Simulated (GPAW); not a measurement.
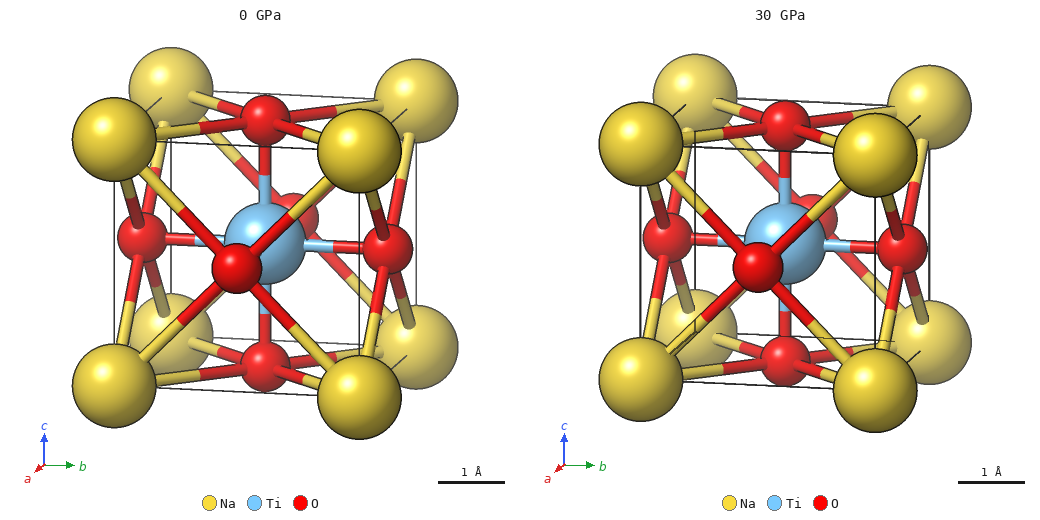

NaTiO₃, cubic perovskite, space group Pm-3m (No. 221), relaxed (cell and atoms) under a series of hydrostatic pressures; the conventional cell is drawn at the lowest and the highest, to one scale (sticks follow a distance rule). The start was a structure listed in the Materials Project. It needn't be the stable form of this composition.

Alike in all runs: GPAW 26.7.0; functional PBEsol; potentials PAW data sets generated in the run's folder for this functional; cutoff 800 eV; k mesh 6 × 6 × 6 on the run's cell of 5 atoms; occupations fermi-dirac, width 0.05 eV; no spin polarisation; no spin-orbit coupling.

| pressure (GPa) | volume (Å³/atom) | a (Å) |
| --- | --- | --- |
| 0.2 | 11.454 | 3.855 |
| 2.0 | 11.334 | 3.841 |
| 4.9 | 11.147 | 3.820 |
| 9.8 | 10.869 | 3.788 |
| 20.0 | ? | ? |
| 30.0 | 10.001 | 3.684 |

**Fit a third-order Birch-Murnaghan equation to the rows given and use it to fill in the volume that is left out.**

The fit gives V0 = 11.47 Å³/atom, B0 = 163 GPa and B0′ = 4.3, which puts the volume at 20.0 GPa at 10.39 Å³/atom. The run gave volume 10.389 Å³/atom; a 3.731 Å.

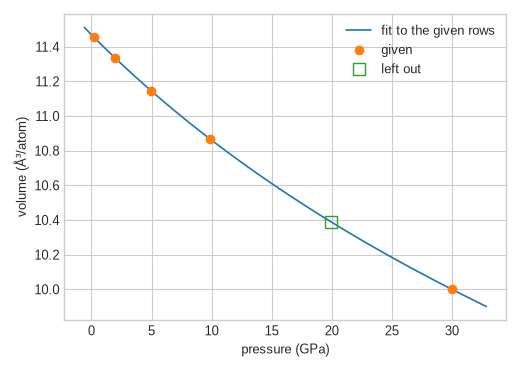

Volume against pressure, with the fit. The structure was kept in its own symmetry, so a change to another phase within this range wouldn't be seen.

Caveat: the real-space grid changes only in steps as the cell moves; an odd number of electrons without spin polarisation forces a metal, and a magnetic or distorted state may lie lower.

Cost: 6 timed runs behind this (PBEsol cell relaxation; inputs of 5 atoms) needed 45 to 62 s of wall time each (median 52 s), on one thread of AMD EPYC 9R45 (Zen 5). The hosts were shared with other jobs.
